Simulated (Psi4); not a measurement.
# H2CO (formaldehyde): HF/6-31+G(d) (spherical functions)

Wanted: energy and forces of H2CO (formaldehyde). Input form: a Python script.

The results are computed with Psi4 1.11.

1 further run of the same task is left out (set aside as unsound or not needed).

**Measured values to compare with.**

From NIST CCCBDB, for the gas: dipole moment 2.33 D.

The results are compared with them further down.

### 1 Starting point

H2CO has 4 atoms, charge 0, and is taken as a singlet. As SMILES, `C=O`. The shape is that of a PBE0-D4/def2-TZVP optimisation.

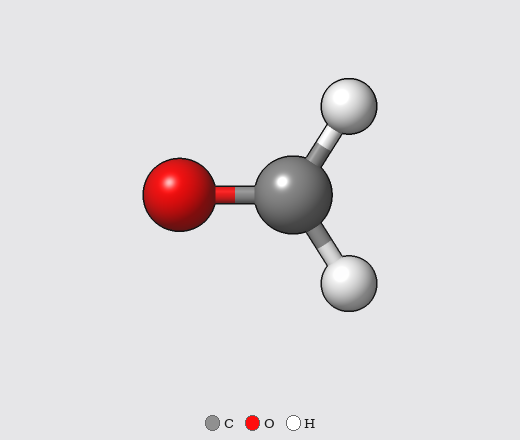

The structure, seen from a chosen angle (carbon grey, oxygen red, hydrogen white).

### 2 Energy and gradient at HF/6-31+G(d) (spherical functions)

ch2o.py reads:

```python
import psi4

psi4.set_memory(1600000000)
psi4.set_num_threads(1)
psi4.core.set_output_file('output.dat', False)

geom = psi4.geometry("""
0 1
C     -0.00529123    -0.00415740    -0.00623610
O      1.30769048     1.02876690     1.51423754
H     -1.02952279     1.05767971    -1.49382850
H     -0.27268748    -2.08228922    -0.01417295
units bohr
symmetry c1
no_reorient
no_com
""")

psi4.set_options({
    'basis': '6-31+G*',
    'puream': True,
    'e_convergence': 1e-09,
    'd_convergence': 1e-08,
    'scf_type': 'pk',
})

e_tot, wfn = psi4.gradient("scf", return_wfn=True)
psi4.oeprop(wfn, "MAYER_INDICES", "LOWDIN_CHARGES", "QUADRUPOLE")
print('gradient / Eh bohr^-1')
print(e_tot.np.round(6))
print(f'energy = {wfn.energy():.10f} Eh')
```

Command:

```sh
$ python ch2o.py
```

output.dat:

```text
[...]
  Running in c1 symmetry.
[...]
  Nuclear repulsion =   31.458073210444926
[...]
  Multiplicity = 1
[...]
  Nalpha       = 8
  Nbeta        = 8
[...]
    Number of basis functions: 40
[...]
   @RHF iter   1:  -113.79951337516333   -6.83664e-01   1.00763e-02 DIIS/ADIIS
[...]
   @RHF iter  11:  -113.87007813293739   -6.11067e-13   1.82615e-09 DIIS
[...]
    Orbital Energies [Eh]
    ---------------------
    Doubly Occupied:
       1A    -20.592997     2A    -11.347099     3A     -1.419680
       4A     -0.870616     5A     -0.697856     6A     -0.656523
       7A     -0.543782     8A     -0.442452
[...]
  @RHF Final Energy:  -113.87007813293739
   => Energetics <=
    Nuclear Repulsion Energy =             31.4580732104449261
    One-Electron Energy =                -217.5142943460911056
    Two-Electron Energy =                  72.1861430027087891
    Total Energy =                       -113.8700781329373939
[...]
  -Total Gradient:
     Atom            X                  Y                   Z
    ------   -----------------  -----------------  -----------------
       1       -0.003889701843    -0.003006465936    -0.004527088047
       2        0.012402417467     0.009751767228     0.014367449120
       3       -0.006440712371     0.005721050990    -0.009195759198
       4       -0.002072003253    -0.012466352281    -0.000644601874
[...]
 Multipole Moments:
 ------------------------------------------------------------------------------------
     Multipole            Electronic (a.u.)      Nuclear  (a.u.)        Total (a.u.)
 ------------------------------------------------------------------------------------
 L = 1.  Multiply by 2.5417464519 to convert [e a0] to [Debye]
 Dipole X            :         -9.7941272            9.1275662           -0.6665610
 Dipole Y            :         -7.7049200            7.1805813           -0.5243387
 Dipole Z            :        -11.3403727           10.5684823           -0.7718904
 Magnitude           :                                                    1.1467561
 L = 2.  Multiply by 1.3450342976 to convert [e a0^2] to [Debye ang]
 Quadrupole XX       :        -24.4387581           14.8148788           -9.6238793
 Quadrupole XY       :        -10.9538192           10.2415103           -0.7123090
[...]
```

On the terminal:

```text
gradient / Eh bohr^-1
[[-0.00389  -0.003006 -0.004527]
 [ 0.012402  0.009752  0.014367]
 [-0.006441  0.005721 -0.009196]
 [-0.002072 -0.012466 -0.000645]]
energy = -113.8700781329 Eh
```

Run time: 3.6 s. Hardware: 1 thread of Intel Xeon Platinum 8488C (Sapphire Rapids), shared host; peak memory 0.19 GiB.

### 3 Summary of results

Level: HF/6-31+G* (spherical functions).

| quantity | value |
| --- | --- |
| total energy | -113.87008 Eh |
| dipole moment | 2.91 D |
| HOMO energy | -12.04 eV |
| LUMO energy | 2.03 eV |
| HOMO–LUMO gap | 14.07 eV |
| largest force on an atom | 1.097 eV/Å |

In words: The largest force is 1.10 eV/Å: the shape isn't a stationary point for this species at this level. The measured dipole moment is 2.33 D (NIST CCCBDB); the computed value is 0.58 D (25 %) too high.
